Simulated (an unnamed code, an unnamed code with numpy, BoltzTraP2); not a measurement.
## Mg2Ge: hole mobility, acoustic against temperature, fitted and tested on a withheld row

The database entry behind the starting cell differs from later determinations by our own check (0.1 to 0.3 % short, probably kX units), so it need not match the best structure at ambient conditions.

System: Mg2Ge, 2 Mg and 1 Ge in the cell, space group Fm-3m. Cell as run: a = 4.541, b = 4.541, c = 4.541 Å, angles 60.0, 60.0, 60.0°, 3 atoms. From the study “What limits the mobility in Mg2Ge”.

Method: DFT PBE, scalar-relativistic, plane waves, PAW (unnamed code). Settings shared by all rows: cutoff 420 eV. The relaxation-time mobilities include in-scattering, computed again from the inputs after a first pass without it. The continuum model cannot tell whether a carrier traps itself on a few atoms, as holes do in many halides and oxides. Two models stand side by side: the polaron model dresses the carrier and counts polar modes alone, while the relaxation-time model keeps the bare mass and adds acoustic and impurity scattering, so their mobilities need not agree. Hellwarth's formula also reads low where kT is well under the phonon energy, by about 3kT/2ħω. These are closed-form models on parabolic, isotropic bands, good for trends.

Models at n = N_ionised = 1e16 cm^-3; no intervalley or optical deformation scattering.

Results; the value marked ? is withheld:

```tsv
temperature (K)	hole mobility, acoustic (cm²/Vs)
100	7320
150	3980
200	2590
300	1410
400	?
500	654
700	395
```

Q: What hole mobility, acoustic should the row at temperature = 400 K hold? Fit a suitable law to the other rows.

**Law.** Phonon-limited mobilities often follow a power of the temperature over a limited range, a straight line of ln μ against ln T. Only rows from 200 K up are used. In symbols, ln μ = c0 + c1 ln T, with hole mobility, acoustic in cm²/Vs.

**Fit.** Least squares on 4 rows: the means are 5.94195 for ln T and 6.89318 for ln μ; the sums about the means are Sxx = 0.916402 and Sxy = -1.37594. So c1 = Sxy/Sxx = -1.5015 and c0 = 6.89318 − c1 × 5.94195 = 15.815.

```tsv
temperature (K)	ln T	ln μ	computed	fit	computed − fit
200	5.2983	7.8594	2590	2590.5	-0.5
300	5.7038	7.2513	1410	1409.2	0.8
500	6.2146	6.4831	654	654.4	-0.4
700	6.5511	5.9789	395	394.9	0.1
```

The exponent is c1 = -1.5, so μ goes as T^-1.5 over this range. This recovers the T^(−3/2) law that the deformation-potential formula has built in.

**Prediction.** At temperature = 400 K, ln T = 5.9915, the fit gives ln μ = 6.8188, so the law predicts 914.9 cm²/Vs. The computed value is 915 cm²/Vs, within one unit of its last digit of the prediction. The row lies between fitted rows, so this is an interpolation.

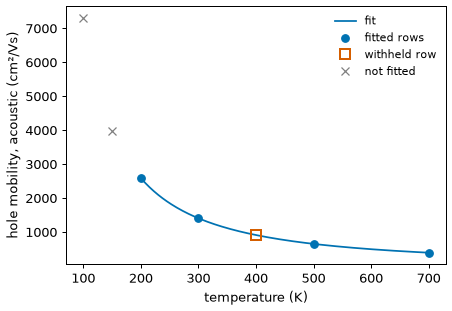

The rows, the fitted law and the withheld row.

Wall times in the study that this comes from, which may hold more runs than are used here (Mg2Ge, 3 atoms), all on 2 threads of Intel Xeon 6975P-C (Granite Rapids), shared host:

| program | run | level | k-mesh | cutoff | dense mesh | runs | wall time |
| --- | --- | --- | --- | --- | --- | --- | --- |
| unnamed code | SCF | PBE | 6×6×6 to 10×10×10 | 420 eV to 1142.9 eV | – | 3 | 0.4 to 43 s each |
| unnamed code | cell relaxation | PBE | 10×10×10 | 420 eV | – | 2 | 1.8 to 3.3 s each |
| unnamed code | SCF, dense-mesh levels and bands, from a saved state | PBE | 10×10×10 | 420 eV to 1142.9 eV | 16×16×16 | 2 | 2.7 to 10 s each |
| unnamed code | SCF and states at listed k-points, from a saved state | PBE | 10×10×10 | 420 eV to 1142.9 eV | – | 2 | 3 to 12 s each |
| BoltzTraP2 | BoltzTraP2 interpolation and integration | PBE | – | – | 16×16×16 | 2 | 3.7 to 4 s each |
| unnamed code | SCF and states at listed k-points | PBE | 8×8×8 | 420 eV | – | 4 | 0.82 to 1.4 s each |
| unnamed code | relaxation of atoms and states at listed k-points | PBE | 8×8×8 | 420 eV | – | 2 | 3.8 s each |
| unnamed code | DFPT phonons | PBE | 10×10×10 | 420 eV | – | 1 | 46 s |
| unnamed code | SCF | PBE, spin-orbit | 10×10×10 | 420 eV | – | 2 | 3.6 to 4.9 s each |
| unnamed code | SCF, dense-mesh levels and bands, from a saved state | PBE, spin-orbit | 10×10×10 | 420 eV | 14×14×14 | 1 | 20 s |
| unnamed code | SCF and states at listed k-points, from a saved state | PBE, spin-orbit | 10×10×10 | 420 eV | – | 1 | 28 s |
| BoltzTraP2 | BoltzTraP2 interpolation and integration | PBE, spin-orbit | – | – | 14×14×14 | 1 | 4.3 s |

[Launcher and loader lines and one remark on files are left out of these logs.]

[Logs are printed without paths, hosts, clocks, repeated set-up lines and the standing remarks that a program may print on its own settings, such as how far it seeks lower states.]

[Hosts, paths, dates, database ids (printed as entryN), source tags and the programs' standing remarks are cut or masked in the printed files.]
